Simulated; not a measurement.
**B₂Si (triplet): PBE, BLYP, r2SCAN, B97M-V, PBE0, B3LYP over vertical spin and charge gaps, def2-QZVPP**

How well do these functionals follow the top wave-function level for B₂Si (triplet) over vertical spin and charge gaps?

The runs use an electronic-structure code, Gaussian basis; def2-QZVPP, all electrons in the functionals.

Plan: PBE, BLYP, r2SCAN, B97M-V, PBE0, B3LYP, at charge 0, triplet; charge 0, singlet; charge 0, quintet; charge 1, doublet; charge 1, quartet.

2 further runs of the same task are left out: 2 set aside as unsound or not needed.

## 1. The system

The geometry is a PBE0/def2-TZVP stationary point (not a proven minimum).

3 atoms, charge 0, spin multiplicity 3.

Atoms are counted from 1 here; the program's logs count them from 0.

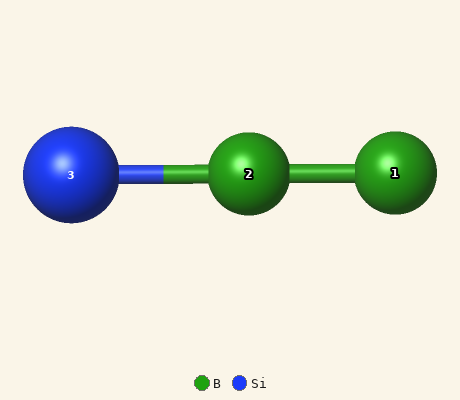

The geometry (boron green, silicon blue); atoms are numbered from 1 in the order of the file.

No dispersion term is added; B97M-V holds VV10 nonlocal correlation. B3LYP takes the VWN-RPA correlation.

The geometry shown and the zero of energy belong to the point charge 0, triplet. The yardstick, UCCSD(T), and other wave-function levels (R restricted, U unrestricted, valence and pair active spaces) come from earlier runs.

## 2. PBE, charge 0, triplet

in.yaml reads:

```yaml
crystal:
  periodic: [false, false, false]
  atoms:
    - {symbol: B, position_ang: [0.000000, 0.000000, -1.652467]}
    - {symbol: B, position_ang: [0.000000, 0.000000, -0.109467]}
    - {symbol: Si, position_ang: [0.000000, 0.000000, 1.761933]}
basis:
  gaussian: {orbitals: "def2-QZVPP.json"}
magnetization: {spin_polarized: true, initial_magnetization: 2}
hamiltonian: {xc: {name: PBE}}
output: {orbitals: {seedname: orbitals}}
```

The run is started by

```sh
dft run in.yaml --threads 1 --pin off --events-out ev --progress --plain --max-ram 2393MiB
```

The program printed, shortened:

```text
Functional definition: PBE
  name "PBE"
  cite "Perdew, Burke & Ernzerhof, Phys. Rev. Lett. 77, 3865 (1996) doi:10.1103/PhysRevLett.77.3865"
  parent pbe
[...]
739 factors; their error is unknown
[...]
mean field -9217.76660330 eV, -338.7466746447 hartree, gradient 2.2e-5 eV, S^2 2.078113; 15 other end points of the search recorded, 0 dependent functions left out
reference -9217.76664296 eV, -338.7466761023 hartree; 13, 11 occupied and 171, 173 virtual orbitals, 739 factors
Total energy: -9217.76664296 eV, -338.7466761023 hartree
```

It took 26 s on 1 thread of Arm Neoverse V2, shared host; peak memory 0.37 GiB.

From the report: ⟨S²⟩ of the determinant 2.078 (pure triplet: 2.00).

## 3. PBE, charge 0, singlet

Changes to in.yaml since step 2:

```diff
@@ -8,3 +8,3 @@
   gaussian: {orbitals: "def2-QZVPP.json"}
-magnetization: {spin_polarized: true, initial_magnetization: 2}
+magnetization: {spin_polarized: true, initial_magnetization: 0}
 hamiltonian: {xc: {name: PBE}}
```

Launched as before.

The program printed, shortened:

```text
Functional definition: PBE
  name "PBE"
  cite "Perdew, Burke & Ernzerhof, Phys. Rev. Lett. 77, 3865 (1996) doi:10.1103/PhysRevLett.77.3865"
  parent pbe
[...]
739 factors; their error is unknown
[...]
mean field -9217.61018409 eV, -338.7409263449 hartree, gradient 2.8e-6 eV, S^2 1.067316; 22 other end points of the search recorded, 0 dependent functions left out
reference -9217.61022255 eV, -338.7409277581 hartree; 12, 12 occupied and 172, 172 virtual orbitals, 739 factors
Total energy: -9217.61022255 eV, -338.7409277581 hartree
```

It took 53 s on 1 thread of Arm Neoverse V2, shared host; peak memory 0.39 GiB.

From the report: ⟨S²⟩ of the determinant 1.067 (pure singlet: 0.00). The determinant is far from a pure spin state, so its energy mixes those of several spin states (harmless only where they are near-degenerate, as at dissociation).

From charge 0, triplet: +15.1 kJ/mol.

## 4. PBE, charge 0, quintet

Changes to in.yaml since step 3:

```diff
@@ -8,3 +8,3 @@
   gaussian: {orbitals: "def2-QZVPP.json"}
-magnetization: {spin_polarized: true, initial_magnetization: 0}
+magnetization: {spin_polarized: true, initial_magnetization: 4}
 hamiltonian: {xc: {name: PBE}}
```

Same command.

The program printed, shortened:

```text
Functional definition: PBE
  name "PBE"
  cite "Perdew, Burke & Ernzerhof, Phys. Rev. Lett. 77, 3865 (1996) doi:10.1103/PhysRevLett.77.3865"
  parent pbe
[...]
739 factors; their error is unknown
[...]
mean field -9216.68867475 eV, -338.7070615011 hartree, gradient 9.4e-6 eV, S^2 6.007914; 12 other end points of the search recorded, 0 dependent functions left out
reference -9216.68871754 eV, -338.7070630734 hartree; 14, 10 occupied and 170, 174 virtual orbitals, 739 factors
Total energy: -9216.68871754 eV, -338.7070630734 hartree
```

Wall time 27 s (1 thread of Arm Neoverse V2, shared host); peak memory 0.38 GiB.

From the report: ⟨S²⟩ of the determinant 6.008 (pure quintet: 6.00).

From charge 0, triplet: +104.0 kJ/mol.

## 5. PBE, charge 1, doublet

Changes to in.yaml since step 4:

```diff
@@ -8,3 +8,4 @@
   gaussian: {orbitals: "def2-QZVPP.json"}
-magnetization: {spin_polarized: true, initial_magnetization: 4}
+total_charge: 1
+magnetization: {spin_polarized: true, initial_magnetization: 1}
 hamiltonian: {xc: {name: PBE}}
```

The command is unchanged.

The program printed, shortened:

```text
Functional definition: PBE
  name "PBE"
  cite "Perdew, Burke & Ernzerhof, Phys. Rev. Lett. 77, 3865 (1996) doi:10.1103/PhysRevLett.77.3865"
  parent pbe
[...]
739 factors; their error is unknown
[...]
mean field -9209.15242402 eV, -338.4301093949 hartree, gradient 8.8e-6 eV, S^2 1.759457; 12 other end points of the search recorded, 0 dependent functions left out
reference -9209.15246901 eV, -338.4301110485 hartree; 12, 11 occupied and 172, 173 virtual orbitals, 739 factors
Total energy: -9209.15246901 eV, -338.4301110485 hartree
```

Run time: 39 s. Hardware: 1 thread of Arm Neoverse V2, shared host; peak memory 0.41 GiB.

From the report: ⟨S²⟩ of the determinant 1.759 (pure doublet: 0.75). The determinant is far from a pure spin state, so its energy mixes those of several spin states (harmless only where they are near-degenerate, as at dissociation).

From charge 0, triplet: +831.1 kJ/mol.

## 6. PBE, charge 1, quartet

Changes to in.yaml since step 5:

```diff
@@ -9,3 +9,3 @@
 total_charge: 1
-magnetization: {spin_polarized: true, initial_magnetization: 1}
+magnetization: {spin_polarized: true, initial_magnetization: 3}
 hamiltonian: {xc: {name: PBE}}
```

The command is unchanged.

The program printed, shortened:

```text
Functional definition: PBE
  name "PBE"
  cite "Perdew, Burke & Ernzerhof, Phys. Rev. Lett. 77, 3865 (1996) doi:10.1103/PhysRevLett.77.3865"
  parent pbe
[...]
739 factors; their error is unknown
[...]
mean field -9209.49913769 eV, -338.4428508873 hartree, gradient 2.7e-5 eV, S^2 3.754310; 5 other end points of the search recorded, 0 dependent functions left out
reference -9209.49918497 eV, -338.4428526248 hartree; 13, 10 occupied and 171, 174 virtual orbitals, 739 factors
Total energy: -9209.49918497 eV, -338.4428526248 hartree
```

Run time: 13 s. Hardware: 1 thread of Arm Neoverse V2, shared host; peak memory 0.32 GiB.

From the report: ⟨S²⟩ of the determinant 3.754 (pure quartet: 3.75).

From charge 0, triplet: +797.7 kJ/mol.

## 7. BLYP, charge 0, triplet

Changes to in.yaml since step 6:

```diff
@@ -8,5 +8,3 @@
   gaussian: {orbitals: "def2-QZVPP.json"}
-total_charge: 1
-magnetization: {spin_polarized: true, initial_magnetization: 3}
-hamiltonian: {xc: {name: PBE}}
-output: {orbitals: {seedname: orbitals}}
+magnetization: {spin_polarized: true, initial_magnetization: 2}
+hamiltonian: {xc: {name: BLYP}}
```

Launched as before.

The program printed, shortened:

```text
Functional definition: BLYP
  name "BLYP"
  cite "Becke, Phys. Rev. A 38, 3098 (1988) doi:10.1103/PhysRevA.38.3098"
  cite "Lee, Yang & Parr, Phys. Rev. B 37, 785 (1988) doi:10.1103/PhysRevB.37.785"
[...]
739 factors; their error is unknown
[...]
mean field -9223.71079594 eV, -338.9651196952 hartree, gradient 1.9e-5 eV, S^2 2.033405; 13 other end points of the search recorded, 0 dependent functions left out
reference -9223.71106750 eV, -338.9651296747 hartree; 13, 11 occupied and 171, 173 virtual orbitals, 739 factors
Total energy: -9223.71106750 eV, -338.9651296747 hartree
```

Run time: 37 s. Hardware: 1 thread of Arm Neoverse V2, shared host; peak memory 0.38 GiB.

From the report: ⟨S²⟩ of the determinant 2.033 (pure triplet: 2.00).

## 8. BLYP, charge 0, singlet

Changes to in.yaml since step 7:

```diff
@@ -8,3 +8,3 @@
   gaussian: {orbitals: "def2-QZVPP.json"}
-magnetization: {spin_polarized: true, initial_magnetization: 2}
+magnetization: {spin_polarized: true, initial_magnetization: 0}
 hamiltonian: {xc: {name: BLYP}}
```

Launched as before.

The program printed, shortened:

```text
Functional definition: BLYP
  name "BLYP"
  cite "Becke, Phys. Rev. A 38, 3098 (1988) doi:10.1103/PhysRevA.38.3098"
  cite "Lee, Yang & Parr, Phys. Rev. B 37, 785 (1988) doi:10.1103/PhysRevB.37.785"
[...]
739 factors; their error is unknown
[...]
mean field -9223.58503513 eV, -338.9604980707 hartree, gradient 8.9e-6 eV, S^2 1.032312; 22 other end points of the search recorded, 0 dependent functions left out
reference -9223.58530507 eV, -338.9605079906 hartree; 12, 12 occupied and 172, 172 virtual orbitals, 739 factors
Total energy: -9223.58530507 eV, -338.9605079906 hartree
```

Run time: 67 s. Hardware: 1 thread of Arm Neoverse V2, shared host; peak memory 0.44 GiB.

From the report: ⟨S²⟩ of the determinant 1.032 (pure singlet: 0.00). The determinant is far from a pure spin state, so its energy mixes those of several spin states (harmless only where they are near-degenerate, as at dissociation).

From charge 0, triplet: +12.1 kJ/mol.

## 9. BLYP, charge 0, quintet

Changes to in.yaml since step 8:

```diff
@@ -8,3 +8,3 @@
   gaussian: {orbitals: "def2-QZVPP.json"}
-magnetization: {spin_polarized: true, initial_magnetization: 0}
+magnetization: {spin_polarized: true, initial_magnetization: 4}
 hamiltonian: {xc: {name: BLYP}}
```

Launched as before.

The program printed, shortened:

```text
Functional definition: BLYP
  name "BLYP"
  cite "Becke, Phys. Rev. A 38, 3098 (1988) doi:10.1103/PhysRevA.38.3098"
  cite "Lee, Yang & Parr, Phys. Rev. B 37, 785 (1988) doi:10.1103/PhysRevB.37.785"
[...]
739 factors; their error is unknown
[...]
mean field -9222.46321129 eV, -338.9192718047 hartree, gradient 1.6e-5 eV, S^2 6.005978; 11 other end points of the search recorded, 0 dependent functions left out
reference -9222.46348126 eV, -338.9192817260 hartree; 14, 10 occupied and 170, 174 virtual orbitals, 739 factors
Total energy: -9222.46348126 eV, -338.9192817260 hartree
```

Wall time 21 s (1 thread of Arm Neoverse V2, shared host); peak memory 0.37 GiB.

From the report: ⟨S²⟩ of the determinant 6.006 (pure quintet: 6.00).

From charge 0, triplet: +120.4 kJ/mol.

## 10. BLYP, charge 1, doublet

Changes to in.yaml since step 9:

```diff
@@ -8,3 +8,4 @@
   gaussian: {orbitals: "def2-QZVPP.json"}
-magnetization: {spin_polarized: true, initial_magnetization: 4}
+total_charge: 1
+magnetization: {spin_polarized: true, initial_magnetization: 1}
 hamiltonian: {xc: {name: BLYP}}
```

Launched as before.

The program printed, shortened:

```text
Functional definition: BLYP
  name "BLYP"
  cite "Becke, Phys. Rev. A 38, 3098 (1988) doi:10.1103/PhysRevA.38.3098"
  cite "Lee, Yang & Parr, Phys. Rev. B 37, 785 (1988) doi:10.1103/PhysRevB.37.785"
[...]
739 factors; their error is unknown
[...]
mean field -9215.31100579 eV, -338.6564331006 hartree, gradient 1.0e-5 eV, S^2 1.754988; 19 other end points of the search recorded, 0 dependent functions left out
reference -9215.31129555 eV, -338.6564437492 hartree; 12, 11 occupied and 172, 173 virtual orbitals, 739 factors
Total energy: -9215.31129555 eV, -338.6564437492 hartree
```

Wall time 48 s (1 thread of Arm Neoverse V2, shared host); peak memory 0.43 GiB.

From the report: ⟨S²⟩ of the determinant 1.755 (pure doublet: 0.75). The determinant is far from a pure spin state, so its energy mixes those of several spin states (harmless only where they are near-degenerate, as at dissociation).

From charge 0, triplet: +810.5 kJ/mol.

## 11. BLYP, charge 1, quartet

Changes to in.yaml since step 10:

```diff
@@ -9,3 +9,3 @@
 total_charge: 1
-magnetization: {spin_polarized: true, initial_magnetization: 1}
+magnetization: {spin_polarized: true, initial_magnetization: 3}
 hamiltonian: {xc: {name: BLYP}}
```

The command is unchanged.

The program printed, shortened:

```text
Functional definition: BLYP
  name "BLYP"
  cite "Becke, Phys. Rev. A 38, 3098 (1988) doi:10.1103/PhysRevA.38.3098"
  cite "Lee, Yang & Parr, Phys. Rev. B 37, 785 (1988) doi:10.1103/PhysRevB.37.785"
[...]
739 factors; their error is unknown
[...]
mean field -9215.57507651 eV, -338.6661375206 hartree, gradient 4.9e-5 eV, S^2 3.753172; 5 other end points of the search recorded, 0 dependent functions left out
reference -9215.57536999 eV, -338.6661483057 hartree; 13, 10 occupied and 171, 174 virtual orbitals, 739 factors
Total energy: -9215.57536999 eV, -338.6661483057 hartree
```

Wall time 14 s (1 thread of Arm Neoverse V2, shared host); peak memory 0.32 GiB.

From the report: ⟨S²⟩ of the determinant 3.753 (pure quartet: 3.75).

From charge 0, triplet: +785.0 kJ/mol.

## 12. r2SCAN, charge 0, triplet

Changes to in.yaml since step 11:

```diff
@@ -8,4 +8,3 @@
   gaussian: {orbitals: "def2-QZVPP.json"}
-total_charge: 1
-magnetization: {spin_polarized: true, initial_magnetization: 3}
-hamiltonian: {xc: {name: BLYP}}
+magnetization: {spin_polarized: true, initial_magnetization: 2}
+hamiltonian: {xc: {name: r2SCAN}}
```

Same command.

The program printed, shortened:

```text
Functional definition: r2SCAN
  name "r2SCAN"
  cite "Furness, Kaplan, Ning, Perdew & Sun, J. Phys. Chem. Lett. 11, 8208 (2020) doi:10.1021/acs.jpclett.0c02405"
  cite "Furness, Kaplan, Ning, Perdew & Sun, J. Phys. Chem. Lett. 11, 9248 (2020) doi:10.1021/acs.jpclett.0c03077"
  parent r2scan
[...]
739 factors; their error is unknown
[...]
mean field -9222.23697137 eV, -338.9109576412 hartree, gradient 7.4e-6 eV, S^2 2.259995; 15 other end points of the search recorded, 0 dependent functions left out
reference -9222.23699061 eV, -338.9109583483 hartree; 13, 11 occupied and 171, 173 virtual orbitals, 739 factors
Total energy: -9222.23699061 eV, -338.9109583483 hartree
```

Wall time 56 s (1 thread of Arm Neoverse V2, shared host); peak memory 0.49 GiB.

From the report: ⟨S²⟩ of the determinant 2.260 (pure triplet: 2.00).

## 13. r2SCAN, charge 0, singlet

Changes to in.yaml since step 12:

```diff
@@ -8,3 +8,3 @@
   gaussian: {orbitals: "def2-QZVPP.json"}
-magnetization: {spin_polarized: true, initial_magnetization: 2}
+magnetization: {spin_polarized: true, initial_magnetization: 0}
 hamiltonian: {xc: {name: r2SCAN}}
```

The command is unchanged.

The program printed, shortened:

```text
Functional definition: r2SCAN
  name "r2SCAN"
  cite "Furness, Kaplan, Ning, Perdew & Sun, J. Phys. Chem. Lett. 11, 8208 (2020) doi:10.1021/acs.jpclett.0c02405"
  cite "Furness, Kaplan, Ning, Perdew & Sun, J. Phys. Chem. Lett. 11, 9248 (2020) doi:10.1021/acs.jpclett.0c03077"
  parent r2scan
[...]
739 factors; their error is unknown
[...]
mean field -9222.08219900 eV, -338.9052698616 hartree, gradient 4.5e-6 eV, S^2 1.256825; 20 other end points of the search recorded, 0 dependent functions left out
reference -9222.08221799 eV, -338.9052705595 hartree; 12, 12 occupied and 172, 172 virtual orbitals, 739 factors
Total energy: -9222.08221799 eV, -338.9052705595 hartree
```

Wall time 2.1 min (1 thread of Arm Neoverse V2, shared host); peak memory 0.49 GiB.

From the report: ⟨S²⟩ of the determinant 1.257 (pure singlet: 0.00). The determinant is far from a pure spin state, so its energy mixes those of several spin states (harmless only where they are near-degenerate, as at dissociation).

From charge 0, triplet: +14.9 kJ/mol.

## 14. r2SCAN, charge 0, quintet

Changes to in.yaml since step 13:

```diff
@@ -8,3 +8,3 @@
   gaussian: {orbitals: "def2-QZVPP.json"}
-magnetization: {spin_polarized: true, initial_magnetization: 0}
+magnetization: {spin_polarized: true, initial_magnetization: 4}
 hamiltonian: {xc: {name: r2SCAN}}
```

Launched as before.

The program printed, shortened:

```text
Functional definition: r2SCAN
  name "r2SCAN"
  cite "Furness, Kaplan, Ning, Perdew & Sun, J. Phys. Chem. Lett. 11, 8208 (2020) doi:10.1021/acs.jpclett.0c02405"
  cite "Furness, Kaplan, Ning, Perdew & Sun, J. Phys. Chem. Lett. 11, 9248 (2020) doi:10.1021/acs.jpclett.0c03077"
  parent r2scan
[...]
739 factors; their error is unknown
[...]
mean field -9221.31400363 eV, -338.8770392021 hartree, gradient 1.3e-5 eV, S^2 6.015236; 11 other end points of the search recorded, 0 dependent functions left out
reference -9221.31402292 eV, -338.8770399113 hartree; 14, 10 occupied and 170, 174 virtual orbitals, 739 factors
Total energy: -9221.31402292 eV, -338.8770399113 hartree
```

Run time: 62 s. Hardware: 1 thread of Arm Neoverse V2, shared host; peak memory 0.49 GiB.

From the report: ⟨S²⟩ of the determinant 6.015 (pure quintet: 6.00).

From charge 0, triplet: +89.1 kJ/mol.

## 15. r2SCAN, charge 1, doublet

Changes to in.yaml since step 14:

```diff
@@ -8,3 +8,4 @@
   gaussian: {orbitals: "def2-QZVPP.json"}
-magnetization: {spin_polarized: true, initial_magnetization: 4}
+total_charge: 1
+magnetization: {spin_polarized: true, initial_magnetization: 1}
 hamiltonian: {xc: {name: r2SCAN}}
```

The command is unchanged.

The program printed, shortened:

```text
Functional definition: r2SCAN
  name "r2SCAN"
  cite "Furness, Kaplan, Ning, Perdew & Sun, J. Phys. Chem. Lett. 11, 8208 (2020) doi:10.1021/acs.jpclett.0c02405"
  cite "Furness, Kaplan, Ning, Perdew & Sun, J. Phys. Chem. Lett. 11, 9248 (2020) doi:10.1021/acs.jpclett.0c03077"
  parent r2scan
[...]
739 factors; their error is unknown
[...]
mean field -9213.73158166 eV, -338.5983903345 hartree, gradient 3.1e-6 eV, S^2 1.763528; 18 other end points of the search recorded, 0 dependent functions left out
reference -9213.73159922 eV, -338.5983909797 hartree; 12, 11 occupied and 172, 173 virtual orbitals, 739 factors
Total energy: -9213.73159922 eV, -338.5983909797 hartree
```

It took 1.8 min on 1 thread of Arm Neoverse V2, shared host; peak memory 0.48 GiB.

From the report: ⟨S²⟩ of the determinant 1.764 (pure doublet: 0.75). The determinant is far from a pure spin state, so its energy mixes those of several spin states (harmless only where they are near-degenerate, as at dissociation).

From charge 0, triplet: +820.6 kJ/mol.

## 16. r2SCAN, charge 1, quartet

Changes to in.yaml since step 15:

```diff
@@ -9,3 +9,3 @@
 total_charge: 1
-magnetization: {spin_polarized: true, initial_magnetization: 1}
+magnetization: {spin_polarized: true, initial_magnetization: 3}
 hamiltonian: {xc: {name: r2SCAN}}
```

The command is unchanged.

The program printed, shortened:

```text
Functional definition: r2SCAN
  name "r2SCAN"
  cite "Furness, Kaplan, Ning, Perdew & Sun, J. Phys. Chem. Lett. 11, 8208 (2020) doi:10.1021/acs.jpclett.0c02405"
  cite "Furness, Kaplan, Ning, Perdew & Sun, J. Phys. Chem. Lett. 11, 9248 (2020) doi:10.1021/acs.jpclett.0c03077"
  parent r2scan
[...]
739 factors; their error is unknown
[...]
mean field -9213.98362979 eV, -338.6076529322 hartree, gradient 1.2e-5 eV, S^2 3.758436; 5 other end points of the search recorded, 0 dependent functions left out
reference -9213.98364793 eV, -338.6076535989 hartree; 13, 10 occupied and 171, 174 virtual orbitals, 739 factors
Total energy: -9213.98364793 eV, -338.6076535989 hartree
```

Wall time 32 s (1 thread of Arm Neoverse V2, shared host); peak memory 0.41 GiB.

From the report: ⟨S²⟩ of the determinant 3.758 (pure quartet: 3.75).

From charge 0, triplet: +796.3 kJ/mol.

## 17. B97M-V, charge 0, triplet

Changes to in.yaml since step 16:

```diff
@@ -8,4 +8,3 @@
   gaussian: {orbitals: "def2-QZVPP.json"}
-total_charge: 1
-magnetization: {spin_polarized: true, initial_magnetization: 3}
-hamiltonian: {xc: {name: r2SCAN}}
+magnetization: {spin_polarized: true, initial_magnetization: 2}
+hamiltonian: {xc: {name: B97M-V}}
```

The command is unchanged.

The program printed, shortened:

```text
Functional definition: B97M-V
  name "B97M-V"
  cite "Mardirossian & Head-Gordon, J. Chem. Phys. 142, 074111 (2015) doi:10.1063/1.4907719"
  cite "Becke, J. Chem. Phys. 107, 8554 (1997) doi:10.1063/1.475007"
  cite "Vydrov & Van Voorhis, J. Chem. Phys. 133, 244103 (2010) doi:10.1063/1.3521275"
  # Of w^i u^j: cxij and so on, Table III.
[...]
  gx(w, u) = cx00 + cx01*u + cx02*u^2 + (cx10 + cx11*u)*w
[...]
  gos(w, u) = cos00 + cos01*u + cos03*u^3 + cos10*w + cos32*w^3*u^2
[...]
      + integral(e_c_pw_mod_opposite_spin*gos(b97_w_opposite, b97_u_opposite)) + vv10(b, c)
739 factors; their error is unknown
[...]
mean field -9222.57147876 eV, -338.9232505611 hartree, gradient 5.3e-5 eV, S^2 2.164674; 13 other end points of the search recorded, 0 dependent functions left out
reference -9222.57153478 eV, -338.9232526196 hartree; 13, 11 occupied and 171, 173 virtual orbitals, 739 factors
Total energy: -9222.57153478 eV, -338.9232526196 hartree
```

It took 94 s on 1 thread of Arm Neoverse V2, shared host; peak memory 0.54 GiB.

From the report: ⟨S²⟩ of the determinant 2.165 (pure triplet: 2.00).

## 18. B97M-V, charge 0, singlet

Changes to in.yaml since step 17:

```diff
@@ -8,3 +8,3 @@
   gaussian: {orbitals: "def2-QZVPP.json"}
-magnetization: {spin_polarized: true, initial_magnetization: 2}
+magnetization: {spin_polarized: true, initial_magnetization: 0}
 hamiltonian: {xc: {name: B97M-V}}
```

Launched as before.

The program printed, shortened:

```text
Functional definition: B97M-V
  name "B97M-V"
  cite "Mardirossian & Head-Gordon, J. Chem. Phys. 142, 074111 (2015) doi:10.1063/1.4907719"
  cite "Becke, J. Chem. Phys. 107, 8554 (1997) doi:10.1063/1.475007"
  cite "Vydrov & Van Voorhis, J. Chem. Phys. 133, 244103 (2010) doi:10.1063/1.3521275"
  # Of w^i u^j: cxij and so on, Table III.
[...]
  gx(w, u) = cx00 + cx01*u + cx02*u^2 + (cx10 + cx11*u)*w
[...]
  gos(w, u) = cos00 + cos01*u + cos03*u^3 + cos10*w + cos32*w^3*u^2
[...]
      + integral(e_c_pw_mod_opposite_spin*gos(b97_w_opposite, b97_u_opposite)) + vv10(b, c)
739 factors; their error is unknown
[...]
mean field -9222.35270790 eV, -338.9152108800 hartree, gradient 1.3e-5 eV, S^2 1.158502; 21 other end points of the search recorded, 0 dependent functions left out
reference -9222.35276304 eV, -338.9152129065 hartree; 12, 12 occupied and 172, 172 virtual orbitals, 739 factors
Total energy: -9222.35276304 eV, -338.9152129065 hartree
```

Wall time 3.2 min (1 thread of Arm Neoverse V2, shared host); peak memory 0.55 GiB.

From the report: ⟨S²⟩ of the determinant 1.159 (pure singlet: 0.00). The determinant is far from a pure spin state, so its energy mixes those of several spin states (harmless only where they are near-degenerate, as at dissociation).

From charge 0, triplet: +21.1 kJ/mol.

(Continued in part 2 of 2.)
